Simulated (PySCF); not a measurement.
Cu: density-of-states run

The run: density-of-states run of Cu (Fm-3m, 1 atom in the cell). Method and program: Kohn-Sham DFT of a periodic cell in Gaussian orbitals, PBE, DZVP-MOLOPT-SR/GTH-PBE, no spin polarisation (PySCF 2.14.0).

The structure derives from an entry of the Crystallography Open Database. Its volume is 0.86 times that of the source entry. It belongs to a series of runs on one base structure; here: volume = 0.86.

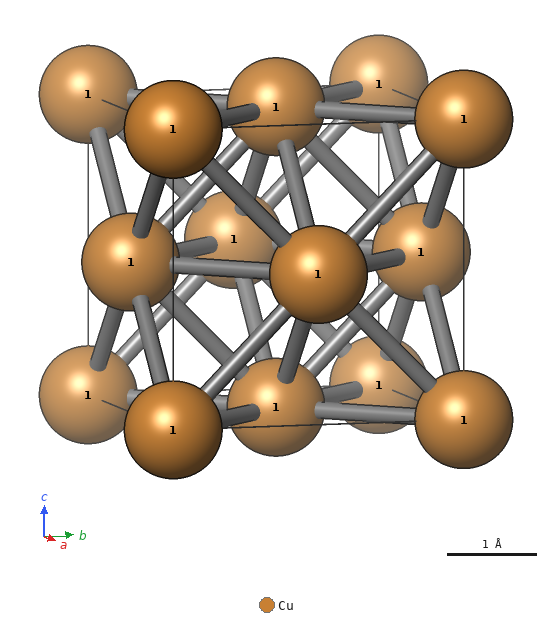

The structure (ball-and-stick view of the cell 4 times as large as that of the calculation, set on its symmetry axes, seen slightly off an axis; atoms are numbered from 1 in the order of the input). An atom can appear more than once, as a periodic image. Near neighbours in the periodic cell (some may lie outside the picture): Cu has 12 Cu at 2.43 Å.

### Results in brief

- outcome: converged
- space group (tolerance 0.01 Å): Fm-3m (225)
- electrons treated: 11
- free energy: −1309.1881 eV
- total energy: −1309.1816 eV
- Fermi energy: 16.755 eV
- gap on the k-point mesh: none (metallic)
- hardware: 4 threads of Intel Xeon (Granite Rapids), 32 GiB of memory available, shared host
- wall time: 40 s (CPU time 2.6 min)
- peak memory: 0.76 GiB

### Notes

Points of doubt noted for this run: coarse mesh. The k-point mesh is coarse for a cell of this size, so the results may not be converged.

### Input file
```python
import json
import numpy as np
from pyscf.pbc import gto, scf, dft, df
from pyscf.pbc.tools import pyscf_ase
from ase.io import read

atoms = read('Cu.xyz')
cell = pyscf_ase.cell_from_ase(atoms)
cell.basis = 'DZVP-MOLOPT-SR-GTH-q11'
cell.pseudo = 'GTH-PBE-q11'
cell.ke_cutoff = 174  # hartree
cell.exp_to_discard = 0.02
cell.precision = 1e-08
cell.max_memory = 5880  # MB
cell.verbose = 4
cell.build()

res = {}
kpts = cell.make_kpts([4, 4, 4])
mf = dft.KRKS(cell, kpts, xc='pbe')
mf = mf.multigrid_numint()
mf = mf.smearing(sigma=0.00183747, method='fermi')  # hartree
mf.conv_tol = 1e-07
mf.max_cycle = 60

atoms.calc = pyscf_ase.PySCF(method=mf)
print('ASE energy = %.8f eV' % atoms.get_potential_energy())
mf = atoms.calc.method_scan
res.update(converged=bool(mf.converged), e_tot=mf.e_tot, nelec=cell.nelectron, nao=cell.nao, mesh=list(map(int, cell.mesh)), a=cell.lattice_vectors().tolist(), coords=cell.atom_coords().tolist(),
           mo_energy=[np.real(x).tolist() for x in mf.mo_energy], mo_occ=[np.real(x).tolist() for x in mf.mo_occ])
res.update(e_free=mf.e_free, e_zero=mf.e_zero)
res.update(kpts=cell.get_scaled_kpts(kpts).tolist())
res['parts'] = {k: float(np.real(v)) for k, v in mf.scf_summary.items() if np.isscalar(v)}
json.dump(res, open('results.json', 'w'))
if not mf.converged:
    raise SystemExit('SCF not converged')

print('levels (eV)')
for i, kp in enumerate(res['kpts'][:40]):
    print('k %7.4f %7.4f %7.4f  ' % tuple(kp), ' '.join('%.3f' % (x * 27.211386) for x in res['mo_energy'][i][:11]))

# Mulliken populations
dm, s = np.asarray(mf.make_rdm1()), np.asarray(mf.get_ovlp())
sites = cell.aoslice_by_atom()[:, 2:]
tot = np.einsum('kij,kji->i', dm, s).real / len(kpts)
res['mulliken'] = [cell.atom_charge(i) - tot[a0:a1].sum() for i, (a0, a1) in enumerate(sites)]
print('Mulliken charges', np.round(res['mulliken'], 5))

# density of states, Gaussians of 0.15 eV
e = np.asarray(mf.mo_energy).real.reshape(1, -1) * 27.211386
ef = mf.get_fermi()
ef = np.max(ef) * 27.211386
x = np.arange(-15, 10.01, 0.1) + round(ef, 1)
dos = np.exp(-((x[:, None, None] - e) / 0.15) ** 2 / 2).sum(-1).T / (0.15 * np.sqrt(2 * np.pi) * len(kpts)) * 2
res.update(dos_e=x.tolist(), dos=dos.tolist())
for a, b in zip(x[::5], dos.T[::5]):
    print('%8.2f' % a, ' '.join('%9.4f' % y for y in b))
res['done'] = True
json.dump(res, open('results.json', 'w'))
```

### File Cu.xyz
```
1
Lattice="0.0000000000 1.7188756384 1.7188756384 1.7188756384 0.0000000000 1.7188756384 1.7188756384 1.7188756384 0.0000000000" Properties=species:S:1:pos:R:3 pbc="T T T"
Cu     0.0000000000      0.0000000000      0.0000000000
```

Launch command:
```bash
OMP_NUM_THREADS=4 python -u run.py > log
```

### Log
```
UserWarning: Electron number 11 and spin 0 are not consistent in cell

  warnings.warn('Electron number %d and spin %d are not consistent '
Discarded 0 diffused primitive functions, 0 contracted functions

PySCF version 2.14.0

[INPUT] verbose = 4
[INPUT] num. atoms = 1
[INPUT] num. electrons = 11
[INPUT] charge = 0
[INPUT] spin (= nelec alpha-beta = 2S) = 0
[INPUT] symmetry False subgroup None
[INPUT] Mole.unit = angstrom
[INPUT] Symbol           X                Y                Z      unit          X                Y                Z       unit  Magmom
[INPUT]  1 Cu     0.000000000000   0.000000000000   0.000000000000 AA    0.000000000000   0.000000000000   0.000000000000 Bohr   0.0

nuclear repulsion = -42.6980784627897
number of shells = 4
number of NR pGTOs = 96
number of NR cGTOs = 25
basis = DZVP-MOLOPT-SR-GTH-q11
ecp = {}
lattice vectors  a1 [0.000000000, 3.248204199, 3.248204199]
                 a2 [3.248204199, 0.000000000, 3.248204199]
                 a3 [3.248204199, 3.248204199, 0.000000000]
dimension = 3
low_dim_ft_type = None
Cell volume = 68.5425
exp_to_discard = 0.02
rcut = 33.04365434802174 (nimgs = [9 9 9])
precision = 1e-08
pseudo = GTH-PBE-q11
ke_cutoff = 174
    = [29 29 29] mesh (24389 PWs)
Create scanner for <class 'pyscf.pbc.scf.smearing.SmearingKRKS'>
Set new lattice vectors
[[0.         1.71887564 1.71887564]
 [1.71887564 0.         1.71887564]
 [1.71887564 1.71887564 0.        ]]
New geometry
   1 Cu     0.000000000000   0.000000000000   0.000000000000 AA    0.000000000000   0.000000000000   0.000000000000 Bohr
Discarded 0 diffused primitive functions, 0 contracted functions

******** <class 'pyscf.scf.hf.SmearingKRKS_Scanner'> ********
method = SmearingKRKS_Scanner
initial guess = minao
damping factor = 0
level_shift factor = 0
DIIS = <class 'pyscf.scf.diis.CDIIS'>
diis_start_cycle = 1
diis_space = 8
diis_damp = 0
SCF conv_tol = 1e-07
SCF conv_tol_grad = None
SCF max_cycles = 60
direct_scf = True
direct_scf_tol = 1e-13

******** PBC SCF flags ********
N kpts = 64
Exchange divergence treatment (exxdiv) = ewald
    madelung (= occupied orbital energy shift) = 0.17643834075532852
    Total energy shift due to Ewald probe charge = -1/2 * Nelec*madelung = -0.970410874154
Smearing method = fermi
DF object = <pyscf.pbc.df.fft.FFTDF object>
XC functionals = pbe
small_rho_cutoff = 0
Uniform grid, mesh = [29 29 29]
Set gradient conv threshold to 0.000316228
nelec by numeric integration = 11.000185431678785
init E= -48.1267399129235
    sigma = 0.00183747  Optimized mu = 0.678747137881  entropy = 0.169181341732
nelec by numeric integration = 11.000000000000014
    Total E(T) = -47.9210846896864  Free energy = -47.9213955553264  E0 = -47.9212401225064
cycle= 1 E= -47.9210846896864  delta_E= 0.206  |g|= 4.81  |ddm|= 15.9
    sigma = 0.00183747  Optimized mu = 0.549082071798  entropy = 0.132525407218
nelec by numeric integration = 10.999999999999988
    Total E(T) = -47.6350345357333  Free energy = -47.6352780471933  E0 = -47.6351562914633
cycle= 2 E= -47.6350345357333  delta_E= 0.286  |g|= 7.39  |ddm|= 26.7
    sigma = 0.00183747  Optimized mu = 0.620639034696  entropy = 0.129975608151
nelec by numeric integration = 11.000000000000004
    Total E(T) = -48.1114938298277  Free energy = -48.1117326561084  E0 = -48.111613242968
cycle= 3 E= -48.1114938298277  delta_E= -0.476  |g|= 0.0777  |ddm|= 18.8
    sigma = 0.00183747  Optimized mu = 0.616058273638  entropy = 0.129963673766
nelec by numeric integration = 11.000000000000004
    Total E(T) = -48.1115340197423  Free energy = -48.1117728240939  E0 = -48.1116534219181
cycle= 4 E= -48.1115340197423  delta_E= -4.02e-05  |g|= 0.0199  |ddm|= 0.168
    sigma = 0.00183747  Optimized mu = 0.615747262286  entropy = 0.129956969763
nelec by numeric integration = 11.000000000000002
    Total E(T) = -48.1115372655154  Free energy = -48.1117760575486  E0 = -48.111656661532
cycle= 5 E= -48.1115372655154  delta_E= -3.25e-06  |g|= 0.000823  |ddm|= 0.0403
    sigma = 0.00183747  Optimized mu = 0.615737761369  entropy = 0.129956679529
nelec by numeric integration = 10.999999999999998
    Total E(T) = -48.1115372717296  Free energy = -48.1117760632295  E0 = -48.1116566674795
cycle= 6 E= -48.1115372717296  delta_E= -6.21e-09  |g|= 4.38e-06  |ddm|= 0.00173
    sigma = 0.00183747  Optimized mu = 0.615737868907  entropy = 0.129956680862
```

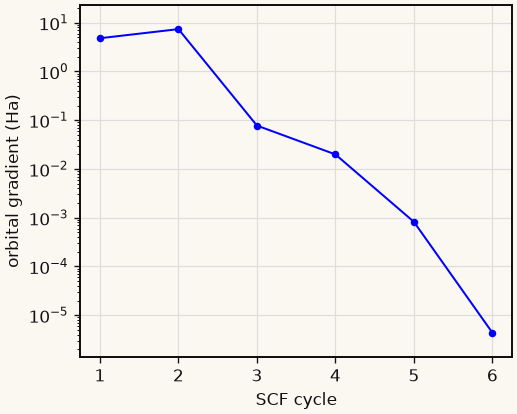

Convergence of the self-consistent field: orbital gradient against the SCF cycle. The residual falls almost steadily, with no more than small rises.

```
nelec by numeric integration = 11.000000000000002
    Total E(T) = -48.1115372717272  Free energy = -48.1117760632296  E0 = -48.1116566674784
Extra cycle  E= -48.1115372717272  delta_E= 2.34e-12  |g|= 5.41e-06  |ddm|= 2.86e-05
converged SCF energy = -48.1115372717272
ASE energy = -1309.18161272 eV
levels (eV)
k  0.0000  0.0000  0.0000   5.202 12.167 12.167 12.168 13.183 13.183 43.663 45.089 45.089 45.089 50.546
k -0.0000 -0.0000  0.2500   7.561 11.844 12.353 12.353 13.293 13.293 30.563 42.337 42.338 45.318 51.262
k -0.0000 -0.0000  0.5000   9.743 12.104 12.105 13.926 13.926 14.340 20.498 40.685 40.686 42.840 47.707
k -0.0000 -0.0000  0.7500   7.561 11.844 12.353 12.353 13.293 13.293 30.563 42.337 42.338 45.318 51.262
k  0.0000  0.2500 -0.0000   7.561 11.844 12.353 12.353 13.293 13.293 30.563 42.337 42.338 45.318 51.262
k  0.0000  0.2500  0.2500   8.267 11.259 12.610 13.000 13.001 13.527 35.380 35.381 38.092 39.038 58.271
k -0.0000  0.2500  0.5000   10.450 11.093 12.195 12.950 13.979 16.912 23.619 30.755 34.119 41.735 52.934
k -0.0000  0.2500  0.7500   10.272 11.529 11.753 12.760 13.207 15.552 26.953 29.345 39.549 45.961 54.815
k  0.0000  0.5000 -0.0000   9.743 12.104 12.105 13.926 13.926 14.340 20.498 40.685 40.686 42.840 47.707
k  0.0000  0.5000  0.2500   10.450 11.093 12.195 12.950 13.979 16.912 23.619 30.755 34.119 41.735 52.934
k  0.0000  0.5000  0.5000   9.846 10.420 13.883 14.123 14.123 17.229 24.350 30.417 30.417 37.416 43.298
k -0.0000  0.5000  0.7500   10.450 11.093 12.195 12.950 13.979 16.912 23.619 30.755 34.119 41.735 52.934
k  0.0000  0.7500 -0.0000   7.561 11.844 12.353 12.353 13.293 13.293 30.563 42.337 42.338 45.318 51.262
k  0.0000  0.7500  0.2500   10.272 11.529 11.753 12.760 13.207 15.552 26.953 29.345 39.549 45.961 54.815
k  0.0000  0.7500  0.5000   10.450 11.093 12.195 12.950 13.979 16.912 23.619 30.755 34.119 41.735 52.934
k  0.0000  0.7500  0.7500   8.267 11.259 12.610 13.000 13.001 13.527 35.380 35.381 38.092 39.038 58.271
k  0.2500  0.0000  0.0000   7.561 11.844 12.353 12.353 13.293 13.293 30.563 42.337 42.338 45.318 51.262
k  0.2500  0.0000  0.2500   8.267 11.259 12.610 13.000 13.001 13.527 35.380 35.381 38.092 39.038 58.271
k  0.2500 -0.0000  0.5000   10.450 11.093 12.195 12.950 13.979 16.912 23.619 30.755 34.119 41.735 52.934
k  0.2500 -0.0000  0.7500   10.272 11.529 11.753 12.760 13.207 15.552 26.953 29.345 39.549 45.961 54.815
k  0.2500  0.2500  0.0000   8.267 11.259 12.610 13.000 13.001 13.527 35.380 35.381 38.092 39.038 58.271
k  0.2500  0.2500  0.2500   7.561 11.844 12.353 12.353 13.293 13.293 30.562 42.338 42.338 45.318 51.262
k  0.2500  0.2500  0.5000   10.272 11.529 11.753 12.760 13.207 15.552 26.954 29.345 39.549 45.962 54.815
k  0.2500  0.2500  0.7500   10.450 11.093 12.195 12.950 13.980 16.912 23.619 30.755 34.120 41.736 52.934
k  0.2500  0.5000 -0.0000   10.450 11.093 12.195 12.950 13.979 16.912 23.619 30.755 34.119 41.735 52.934
k  0.2500  0.5000  0.2500   10.272 11.529 11.753 12.760 13.207 15.552 26.954 29.345 39.549 45.962 54.815
k  0.2500  0.5000  0.5000   10.449 11.093 12.195 12.950 13.979 16.912 23.619 30.755 34.120 41.736 52.934
k  0.2500  0.5000  0.7500   10.723 11.525 11.525 13.125 14.124 22.809 22.810 25.377 26.514 51.170 51.171
k  0.2500  0.7500 -0.0000   10.272 11.529 11.753 12.760 13.207 15.552 26.953 29.345 39.549 45.961 54.815
k  0.2500  0.7500  0.2500   10.450 11.093 12.195 12.950 13.980 16.912 23.619 30.755 34.120 41.736 52.934
k  0.2500  0.7500  0.5000   10.723 11.525 11.525 13.125 14.124 22.809 22.810 25.377 26.514 51.170 51.171
k  0.2500  0.7500  0.7500   10.450 11.093 12.195 12.950 13.980 16.912 23.619 30.755 34.120 41.736 52.934
k  0.5000  0.0000  0.0000   9.743 12.104 12.105 13.926 13.926 14.340 20.498 40.685 40.686 42.840 47.707
k  0.5000  0.0000  0.2500   10.450 11.093 12.195 12.950 13.979 16.912 23.619 30.755 34.119 41.735 52.934
k  0.5000  0.0000  0.5000   9.846 10.420 13.883 14.123 14.123 17.229 24.350 30.417 30.417 37.416 43.298
k  0.5000 -0.0000  0.7500   10.450 11.093 12.195 12.950 13.979 16.912 23.619 30.755 34.119 41.735 52.934
k  0.5000  0.2500  0.0000   10.450 11.093 12.195 12.950 13.979 16.912 23.619 30.755 34.119 41.735 52.934
k  0.5000  0.2500  0.2500   10.272 11.529 11.753 12.760 13.207 15.552 26.954 29.345 39.549 45.962 54.815
k  0.5000  0.2500  0.5000   10.449 11.093 12.195 12.950 13.979 16.912 23.619 30.755 34.120 41.736 52.934
k  0.5000  0.2500  0.7500   10.723 11.525 11.525 13.125 14.124 22.809 22.810 25.377 26.514 51.170 51.171
Mulliken charges [-0.]
    1.90    0.0000
    2.40    0.0000
    2.90    0.0000
    3.40    0.0000
    3.90    0.0000
    4.40    0.0000
    4.90    0.0109
    5.40    0.0348
    5.90    0.0000
    6.40    0.0000
    6.90    0.0000
    7.40    0.3732
    7.90    0.0770
    8.40    0.3361
    8.90    0.0001
    9.40    0.0273
    9.90    0.4747
   10.40    2.8795
   10.90    1.1739
   11.40    2.0302
   11.90    1.9456
   12.40    2.4633
   12.90    3.7648
   13.40    2.0210
   13.90    2.9937
   14.40    0.5330
   14.90    0.0004
   15.40    0.5979
   15.90    0.0674
   16.40    0.0059
   16.90    2.0110
   17.40    0.1400
   17.90    0.0000
   18.40    0.0000
   18.90    0.0000
   19.40    0.0000
   19.90    0.0001
   20.40    0.2684
   20.90    0.0092
   21.40    0.0000
   21.90    0.0000
   22.40    0.0239
   22.90    0.8323
   23.40    0.6885
   23.90    0.3472
   24.40    0.2361
   24.90    0.0035
   25.40    0.4927
   25.90    0.0012
   26.40    0.3746
   26.90    0.9540
```

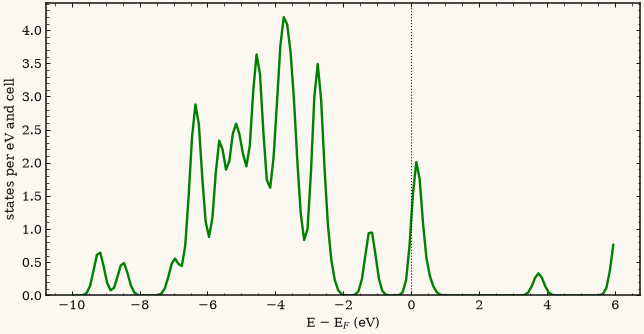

Density of states from the levels on the mesh of the run, whose fine structure reflects that mesh, with energies from the Fermi level of the run. At the top of the window the curve may fall because the computed bands end.
